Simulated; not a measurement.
**Where Sb_Ca puts its levels in the gap of CaO (Fm-3m)**

Wanted: the transition levels of a substitutional impurity in CaO (Fm-3m), from a cell of 54 host atoms with 1 Ca taken out and 1 Sb put in.

Main program and level: unnamed code; place-levels on r2SCAN runs: charge-transition levels and formation energies with image-charge correction and potential alignment at the atomic sites; PAW set soft_1.

## Step 1: The structure

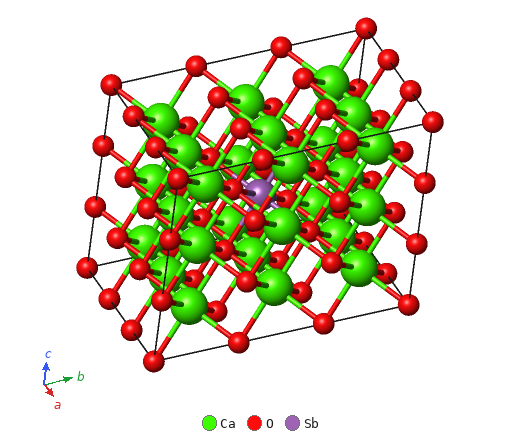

The starting structure, seen slightly off an axis (calcium green, oxygen red, antimony purple). Bonds to atoms that aren't drawn are left out. Some periodic images of atoms are drawn too.

The cell holds 54 atoms: 26 Ca, 27 O and 1 Sb. Its edges and angles: a = 10.173 Å, b = 10.173 Å, c = 10.173 Å, α = 60.0°, β = 60.0°, γ = 60.0°. It derives from CaO (space group Fm-3m). Nearest the centre at fractional (0.667, 0.667, 0.333): Sb51 at 0.00 Å, O28 at 2.40 Å, O44 at 2.40 Å, O32 at 2.40 Å, O34 at 2.40 Å, O46 at 2.40 Å, O50 at 2.40 Å, Ca21 at 3.39 Å.

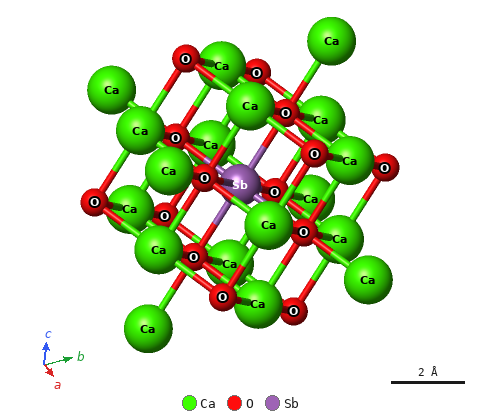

The atoms within 5 Å of the centre.

Screening for the image-charge correction: ε∞ = 3.85, ε0 = 16.67, computed on the host (DFPT, PBEsol, on the r2SCAN cell), and a cell off the functional's own equilibrium shifts the ionic part.

The cell's shortest repeat is 10.2 Å.

## Step 2: The runs of each charge state

A transition level is the Fermi level at which two charge states cost the same, so each charge needs its own total energy, at its own relaxed structure.

Random displacements of about 0.05 Å break the site symmetry at the start, so that the relaxation can reach a distorted minimum if there is one. Forces are taken at one point at (¼, ¼, ¼). The cell holds 1 electron more than the neutral one, with a uniform background that keeps it neutral on the whole.

The sampling was tested on the host first: at the k-points planned (1x1x1 shifted 0.25 0.25 0.25) its energy lies 0.005 eV an atom from the dense-mesh value, under the bound of 0.02 eV set for this test; that bounds the host's error, not the defect's.

One state's input; the others differ in charge, spin, start and seed, and in occupations where the table says so.

qm1.relax/input.yaml reads:

```yaml
crystal:
  lattice:
    - [0.0, 7.19307716, 7.19307716]
    - [7.19307716, 0.0, 7.19307716]
    - [7.19307716, 7.19307716, 0.0]
  atoms:
    - { symbol: Ca, position: [0.0, 0.0, 0.0] }
    - { symbol: O, position: [0.16666667, 0.16666667, 0.16666667] }
[... 6 atom lines left out ...]
    - { symbol: Ca, position: [0.0, 0.33333333, 0.33333333] }
[... 3 atom lines left out ...]
    - { symbol: Ca, position: [0.0, 0.66666667, 0.0] }
[... 1 atom line left out ...]
    - { symbol: Ca, position: [0.0, 0.66666667, 0.33333333] }
[... 5 atom lines left out ...]
    - { symbol: Ca, position: [0.33333333, 0.0, 0.33333333] }
[... 4 atom lines left out ...]
    - { symbol: O, position: [0.5, 0.5, 0.16666667] }
[... 1 atom line left out ...]
    - { symbol: O, position: [0.5, 0.5, 0.5] }
[... 3 atom lines left out ...]
    - { symbol: O, position: [0.5, 0.83333333, 0.16666667] }
    - { symbol: Ca, position: [0.33333333, 0.66666667, 0.33333333] }
    - { symbol: O, position: [0.5, 0.83333333, 0.5] }
    - { symbol: Ca, position: [0.33333333, 0.66666667, 0.66666667] }
[... 1 atom line left out ...]
    - { symbol: Ca, position: [0.66666667, 0.0, 0.0] }
[... 1 atom line left out ...]
    - { symbol: Ca, position: [0.66666667, 0.0, 0.33333333] }
[... 4 atom lines left out ...]
    - { symbol: O, position: [0.83333333, 0.5, 0.16666667] }
    - { symbol: Ca, position: [0.66666667, 0.33333333, 0.33333333] }
    - { symbol: O, position: [0.83333333, 0.5, 0.5] }
    - { symbol: Ca, position: [0.66666667, 0.33333333, 0.66666667] }
[... 1 atom line left out ...]
    - { symbol: Ca, position: [0.66666667, 0.66666667, 0.0] }
    - { symbol: O, position: [0.83333333, 0.83333333, 0.16666667] }
    - { symbol: Sb, position: [0.66666667, 0.66666667, 0.33333333] }
[... 1 atom line left out ...]
    - { symbol: Ca, position: [0.66666667, 0.66666667, 0.66666667] }
    - { symbol: O, position: [0.83333333, 0.83333333, 0.83333333] }
  host:
    repeats: [3, 3, 3]
    atoms:
      - { symbol: Ca, position: [0.0, 0.0, 0.0] }
      - { symbol: O, position: [0.5, 0.5, 0.5] }
total_charge: -1
basis:
  ecutwfc: 500
  xc_grid: 2
hamiltonian:
  xc: r2scan
  pseudopotentials: { kind: paw, paw: { folder: soft_1 } }
kpoints:
  mp_grid: { grid: [1, 1, 1], shift: [0.25, 0.25, 0.25] }
scf:
  occupations: { method: fixed }
  max_iter: 80
output:
  forces: true
  charged_corrections:
    epsilon: 3.85
    static_epsilon: 16.67
    defect_position: [0.666667, 0.666667, 0.333333]
relax:
  f_tol: 0.02
  max_steps: 80
  random_displacement: { amplitude: 0.05, seed: 1111 }
checkpoint:
  write: "../qm1.relax.run"
  compress: false
  write_wavefunctions: true
  write_every: 100000
```

Launch:

```
$ dft run input.yaml --threads 4 --pin off --max-ram 15073MiB --backend cpu --events-out ev --progress --plain --runs-dir out
```

Defect states can disperse in a cell of this size, so the energy is taken again at a 2×2×2 shifted mesh, on the relaxed structure.

The run of this state that the levels use, under r2SCAN:

qm1.point/input.yaml reads:

```yaml
crystal:
  checkpoint: "../qm1.relax.run"
  host: checkpoint
total_charge: -1
basis:
  ecutwfc: 500
  xc_grid: 2
hamiltonian:
  xc: r2scan
  pseudopotentials: { kind: paw, paw: { folder: soft_1 } }
kpoints:
  mp_grid: { grid: [2, 2, 2], shift: [0.5, 0.5, 0.5] }
scf:
  occupations: { method: fermi_dirac, width: 0.01 }
  max_iter: 80
output:
  forces: true
  eigenvalues: true
  charged_corrections:
    epsilon: 3.85
    static_epsilon: 16.67
    defect_position: [0.666667, 0.666667, 0.333333]
  eigenstates: { localisation: true }
  populations: true
  band_densities: [{ bands: [v1, v1] }, { bands: [c1, c1] }]
  write_density: true
  write_potential: true
  volumetric_format: npy
  elf: true
checkpoint:
  read: "../qm1.relax.run"
  write: "../qm1.point.run"
  compress: false
  write_wavefunctions: false
  write_every: 100000
```

Relaxations under r2SCAN at one point at (¼, ¼, ¼); times on 4 threads of Arm Neoverse V1, shared host:

```tsv
charge	moment (μB)	occupations	outcome	steps	largest displacement against the far atoms (Å)	time
−1	0	fixed	converged	11	0.67	2.9 min
0	1	fixed	converged	14	0.34	8.6 min
+1	0	fixed	converged	10	0.14	2.8 min
+2	1	fixed	converged	5	0.20	3.4 min
```

Single points under r2SCAN at a 2×2×2 shifted mesh; times on 4 threads of Arm Neoverse V1, shared host:

```tsv
charge	moment (μB)	occupations	outcome	time
−1	0	fermi-dirac	converged	1.8 min
0	1	fermi-dirac	converged	4.2 min
+1	0	fermi-dirac	converged	1.8 min
+2	1	fermi-dirac	converged	4 min
```

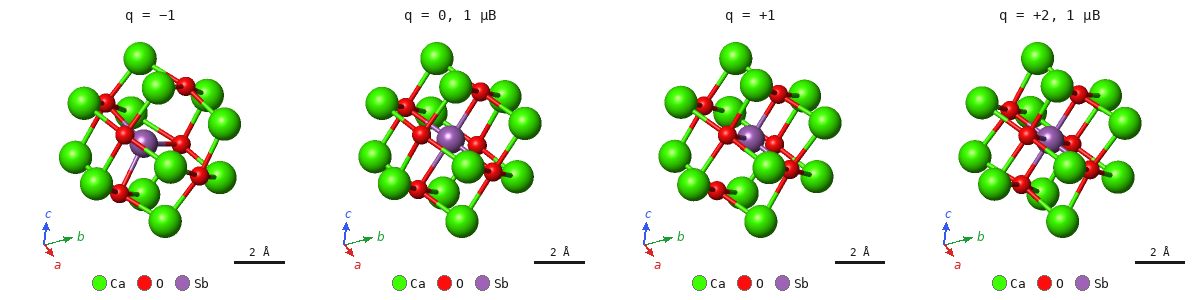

The structures near the centre after relaxation with r2SCAN, by charge.

Distances (Å) from Sb51 to the nearest atoms after relaxation with r2SCAN:

```tsv
charge	moment (μB)	1.	2.	3.	4.	5.	6.
−1	0	O 2.28	O 2.28	O 2.28	Ca 2.96	Ca 2.96	Ca 2.96
0	1	O 2.32	O 2.35	O 2.43	O 2.47	O 2.73	O 2.73
+1	0	O 2.18	O 2.18	O 2.18	O 2.57	O 2.57	O 2.57
+2	1	O 2.19	O 2.20	O 2.20	O 2.22	O 2.23	O 2.23
```

## Step 3: place-levels, r2SCAN

A charged cell interacts with its images and the background, and its potential has another zero than the host's. place-levels removes the first by a point-charge model, screened by the static dielectric constant since the ions have relaxed around the charge, and the second by comparing potentials at atoms far from the defect.

The host is a run of the defect-free crystal in the same cutoffs, grids and k-points, so that basis and sampling errors cancel in part in the differences. The host is run in a cell of 2 atoms on a matching mesh. Its band edges are searched through the zone by a band path, so the gap is smaller than, or equal to, that on the mesh. Chemical potentials are energies per atom of Ca (fcc) and Sb (A7 rhombohedral), run with the same functional and cutoff.

levels.point.yaml reads:

```yaml
host:
  run: host.point.run
states: [qm1.point.run, q0_M1.point.run, qp1.point.run, qp2_M1.point.run]
geometry_from:
  qm1.point.run: qm1.relax.run
  q0_M1.point.run: q0_M1.relax.run
  qp1.point.run: qp1.relax.run
  qp2_M1.point.run: qp2_M1.relax.run
chemical_potentials:
  Ca:
    energy: -1821.671293
    dataset: <sha256 of the dataset>
  Sb:
    energy: -6499.197686
    dataset: <sha256 of the dataset>
epsilon: 3.85
static_epsilon: 16.67
vertical:
  - { from: qm1.point.run, to: qm1.point_neutral.run }
  - { from: qp1.point.run, to: qp1.point_neutral.run }
  - { from: qp2_M1.point.run, to: qp2_M1.point_neutral.run }
```

Launch:

```
$ dft place-levels levels.point.yaml -- --threads 4 --pin off --max-ram 15073MiB
```

Numbers of over 12 decimals in the logs are rounded to 6 here.

Log:

```text
[... repeated set-up lines and file paths are left out, and long positions are rounded to six places ...]
(+2/+1) 1.266 eV above the valence edge, 2.931 eV under the conduction edge
(+1/0) 3.800 eV above the valence edge, 0.397 eV under the conduction edge; not on the lower envelope
(0/-1) 3.800 eV above the valence edge, 0.397 eV under the conduction edge; not on the lower envelope
(+1/-1) 3.800 eV above the valence edge, 0.397 eV under the conduction edge: charges between them are lowest nowhere
formation energy of charge +2: +1.881 eV with the Fermi level at the valence edge
formation energy of charge +1: +3.147 eV with the Fermi level at the valence edge
formation energy of charge 0: +6.948 eV with the Fermi level at the valence edge
formation energy of charge -1: +10.748 eV with the Fermi level at the valence edge
vertical -1 to 0: no energy, since no alignment is typed
  the change from vertical[0].from (qm1.point.run) to vertical[0].to (qm1.point_neutral.run): by its potential at epsilon 3.85 it stands at 0.613 0.614 0.280, with an rms radius of about 1.9 Å (1.1 1.1 1.1 Å across the planes of the cell's vectors); [...]
vertical +1 to 0: no energy, since no alignment is typed
  the change from vertical[1].from (qp1.point.run) to vertical[1].to (qp1.point_neutral.run): by its potential at epsilon 3.85 it stands at 0.152 0.152 0.820, with an rms radius of about 5.9 Å (3.4 3.4 3.4 Å across the planes of the cell's vectors); [...]
vertical +2 to 0: no energy, since no alignment is typed
  the change from vertical[2].from (qp2_M1.point.run) to vertical[2].to (qp2_M1.point_neutral.run): by its potential at epsilon 3.85 it stands at 0.667 0.667 0.336, with an rms radius of about 3.9 Å (2.3 2.3 2.3 Å across the planes of the cell's vectors); [...]
  edges by r2scan, gap 4.197 eV; the host is sampled to repeats of 20.35 Å
  the defect's cells are sampled to repeats of 20.35 Å, like sampling
  charge +2: -69331.0502 eV with its correction of +0.927 eV, at epsilon 16.67, aligned at sites: +0.1880 eV, mean over 21 atomic sites at or beyond 5.09 Å from the defect at [0.6667, 0.6667, 0.3333], with +0.000000 for the charge's moments and without [...]
  charge +1: -69322.3468 eV with its correction of +0.327 eV, at epsilon 16.67, aligned at sites: +0.1898 eV, mean over 21 atomic sites at or beyond 5.09 Å from the defect at [0.6667, 0.6667, 0.3333], with +0.000000 for the charge's moments and without [...]
  charge 0: +0.000 eV for its dipole among its images, +0.000 omitted
  charge -1: -69299.8725 eV with its correction of -0.026 eV, at epsilon 16.67, aligned at sites: +0.1641 eV, mean over 21 atomic sites at or beyond 5.09 Å from the defect at [0.6667, 0.6667, 0.3333], with +0.000000 for the charge's moments and without [...]
  of states[3] (qp2_M1.point.run): it parts from the run at its places by a charge that spreads by about 2.3 Å along one vector (1.4 Å or more is wide), by its potential at epsilon 3.85, taken for that of held ions (one typed too small widens it), where the [...]
  of states[2] (qp1.point.run): it parts from the run at its places by a charge that spreads by about 3.4 Å along one vector (1.4 Å or more is wide), by its potential at epsilon 3.85, taken for that of held ions (one typed too small widens it), where the cell [...]
  of states[1] (q0_M1.point.run): its alignment with the host at atomic sites is doubtful: the cell is too small to show whether the defect's potential has decayed: take a larger one; stability_check_not_made
  of states[0] (qm1.point.run): its alignment with the host at atomic sites is doubtful: the cell is too small to show whether the defect's potential has decayed: take a larger one
  of vertical[0].to (qm1.point_neutral.run): stability_check_not_made
  of vertical[1].from (qp1.point.run): it parts from the run at its places by a charge that spreads by about 3.4 Å along one vector (1.4 Å or more is wide), by its potential at epsilon 3.85, taken for that of held ions (one typed too small widens it), where [...]
  vertical[1].to (qp1.point_neutral.run): levels filled in part (TS 0.004 eV): its energy is of no whole electron's
  of vertical[1].to (qp1.point_neutral.run): its moments are held at its close (magnetization.spin_locking), by a field of 0.093 eV a Bohr magneton, and its energy and levels are of the state that this holds: a run that lets them go can end lower; [...]
  of vertical[2].from (qp2_M1.point.run): stability_check_not_made; [...]
  vertical[2].to (qp2_M1.point_neutral.run): levels filled in part (TS 0.004 eV): its energy is of no whole electron's
  of vertical[2].to (qp2_M1.point_neutral.run): it set out from the moments of a save, which an earlier run chose (saved_moments_taken); [...]
```

Elapsed: 0.46 s, on 4 threads of Arm Neoverse V1, shared host.

Levels between the charges placed, in eV above the valence top:

```tsv
	gap (eV)	(+2/+1)	(+1/0)	(0/−1)
r2SCAN	4.20	1.27	3.80	3.80
```

Corrections by state:

```tsv
charge	moment (μB)	image terms and alignment (eV)	band filling (eV)	ε used	over the lowest of its charge, as the program ranks them, band filling apart (eV)
+2	1.0	0.927	-	16.67	0.000
+1	0.0	0.327	-	16.67	0.000
0	1.0	0.000	-	-	0.000
−1	0.0	-0.026	-	16.67	0.000
```

The charged structures listed were also run neutral, and place-levels reads from each pair, by the potential or the spins, how wide the charge is by which they differ; that can be the carrier of either run.

```tsv
charge	rms radius (Å)	spread where it is widest against the cell (Å)	wide from (Å)	reading
+2	3.9	2.26	1.44	wide
+1	5.9	3.40	1.44	wide
−1	1.9	1.10	1.44	narrow
```

The neutral runs of these pairs need not share the spin of the lowest neutral state, and very wide values only mean spread over the cell.

From the program's caveats on the states, each cut to its opening words:

- charge +2 (1 μB): it parts from the run at its places by a charge that spreads by about 2.3 Å along one vector (1.4 Å or more is wide), by its potential at epsilon 3.85, taken [...]
- charge +2 (1 μB), +1, 0 (1 μB), −1: its alignment with the host at atomic sites is doubtful: the cell is too small to show whether the defect's potential has decayed: take a larger one
- charge +2 (1 μB), 0 (1 μB): flagged: stability check not made
- charge +1: it parts from the run at its places by a charge that spreads by about 3.4 Å along one vector (1.4 Å or more is wide), by its potential at epsilon 3.85, taken [...]

The host's formation energy from the elements is -3.216 eV per atom; it sets how far the chemical potentials can move.

Limit set by the element alone; other compounds of these elements are not counted. Chemical potentials from the elements' reference states: Ca 0.00 eV, O -6.43 eV, Sb 0.00 eV. Formation energies (Ca-rich), with the Fermi level at the valence top and at the conduction bottom (gap 4.20 eV):

```tsv
charge	at valence top (eV)	at conduction bottom (eV)	correction included (eV)
+2	1.88	10.28	0.93
+1	3.15	7.34	0.33
0	6.95	6.95	0.00
−1	10.75	6.55	-0.03
```

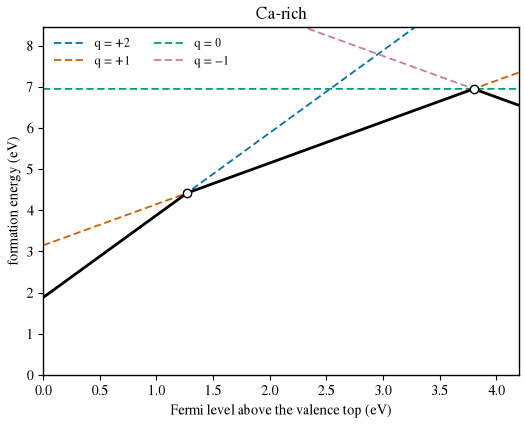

Formation energy against Fermi level; the thick line follows the lowest charge state and circles mark the transition levels.

Limit set by the element alone; other compounds of these elements are not counted. Chemical potentials from the elements' reference states: O 0.00 eV, Ca -6.43 eV, Sb 0.00 eV. Formation energy by charge state (O-rich; gap 4.20 eV):

```tsv
charge	at valence top (eV)	at conduction bottom (eV)	correction included (eV)
+2	-4.55	3.84	0.93
+1	-3.29	0.91	0.33
0	0.51	0.51	0.00
−1	4.32	0.12	-0.03
```

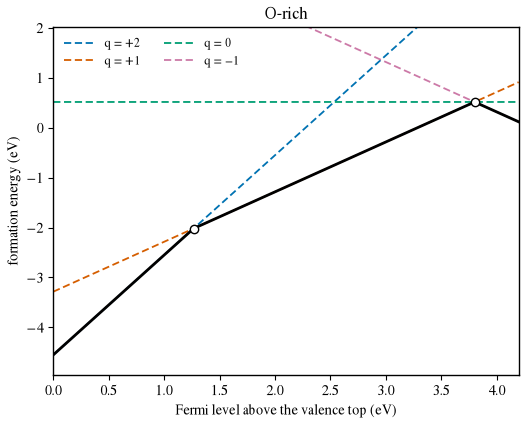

Formation energy against Fermi level; the thick line follows the lowest charge state and circles mark the transition levels.

The charge transition levels (eV, zero at the valence-band top of the host):

```tsv
	conduction bottom	valence top
Sb_Ca	4.20	0.00
```

```tsv
	level	energy (eV)
Sb_Ca	(+2/+1)	1.27
Sb_Ca	(+1/−1)	3.80
```

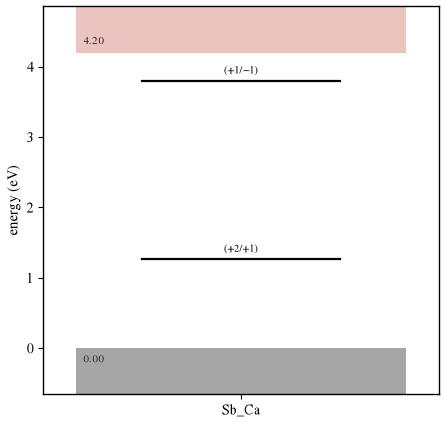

Charge transition levels. Shaded: valence and conduction bands.

## Step 4: Effect of the sampling

The relaxations' own energies give the levels at their sampling, for comparison.

levels.relax_mesh.yaml reads:

```yaml
host:
  run: host.relax.run
states: [qm1.relax.run, q0_M1.relax.run, qp1.relax.run, qp2_M1.relax.run]
chemical_potentials:
  Ca:
    energy: -1821.671293
    dataset: <sha256 of the dataset>
  Sb:
    energy: -6499.197686
    dataset: <sha256 of the dataset>
```

Launch:

```
$ dft place-levels levels.relax_mesh.yaml -- --threads 4 --pin off --max-ram 15073MiB
```

Log:

```text
(+2/+1) 1.250 eV above the valence edge, 2.934 eV under the conduction edge
[...]
formation energy of charge +2: +1.858 eV with the Fermi level at the valence edge
formation energy of charge +1: +3.108 eV with the Fermi level at the valence edge
formation energy of charge 0: +6.907 eV with the Fermi level at the valence edge
formation energy of charge -1: +10.656 eV with the Fermi level at the valence edge
  edges by r2scan, gap 4.183 eV; the host is sampled to repeats of 10.17 Å
[... the lines on each state left out ...]
```

Run time: 0.14 s. Hardware: 4 threads.

Levels between neighbouring charges, in eV above the valence top:

```tsv
	gap (eV)	(+2/+1)	(+1/0)	(0/−1)
one point at (¼, ¼, ¼)	4.18	1.25	3.80	3.75
a 2×2×2 shifted mesh	4.20	1.27	3.80	3.80
```

Going from one point at (¼, ¼, ¼) to a 2×2×2 shifted mesh moves the levels that carry no band-filling term by up to 0.05 eV and formation energies against the elements by up to 0.09 eV.

## Step 5: Summary of results

```
gap of the host                                                          : 4.20 eV (r2SCAN)
level (plus 2/plus 1)                                                    : 1.27 eV above the valence top
level (plus 1/0)                                                         : 3.80 eV above the valence top, not a change between lowest states
level (0/minus 1)                                                        : 3.80 eV above the valence top, not a change between lowest states
level (plus 1/minus 1)                                                   : 3.80 eV above the valence top
lowest of the charges placed, just above the valence top (0.02 eV)       : +2
lowest of the charges placed, just below the conduction bottom (0.02 eV) : −1
lowest formation energy at mid-gap of the charges run, Ca-rich           : 5.25 eV
lowest formation energy at mid-gap of the charges run, O-rich            : -1.19 eV
```

Of the charges placed (−1, 0, +1 and +2), the lowest changes at 1.27 eV (+2/+1) and 3.80 eV (+1/−1) above the valence top, in a gap of 4.20 eV. (+1/−1) passes over charge 0, which lies 0.00 eV above the two there; a lower structure or spin state of it, if missed, would change that. Charges above +2 and below −1 were not placed, so these runs say nothing of levels that involve them. States placed: +2 at 1 μB; +1 at 0 μB; 0 at 1 μB; −1 at 0 μB. Other spin states or structures, where not listed, weren't placed. Sb is taken at its element; compounds, which aren't counted here, bound the chemical potentials and would shift these formation energies. Going from one point at (¼, ¼, ¼) to a 2×2×2 shifted mesh moves the levels that carry no band-filling term by up to 0.05 eV and formation energies against the elements by up to 0.09 eV. The program doubts the alignment of potentials for at least one state, a sign that the cell is small. Keep in mind: r2SCAN makes the gap too small and tends to spread out bound carriers; where a gas molecule sets a chemical potential or the host's formation energy, its binding is uncorrected; spin–orbit coupling, which can matter with heavy atoms, is left out.

[Logs are printed without paths, hosts, clocks, repeated set-up lines and the standing remarks that a program may print on its own settings, such as how far it seeks lower states.]

[Hosts, paths, dates, database ids (printed as entryN), source tags and the programs' standing remarks are cut or masked in the printed files.]

[Where a table of states has a column of steps, it counts the stored structures, which are thinned; the runs took as many ionic steps or more.]

[A defect's name tells the site on which it was built; relaxed atoms can leave that site.]

[For some hosts the program warned that the k-mesh of the response run may be too coarse for force constants and the static dielectric constant; such warnings are not shown here.]
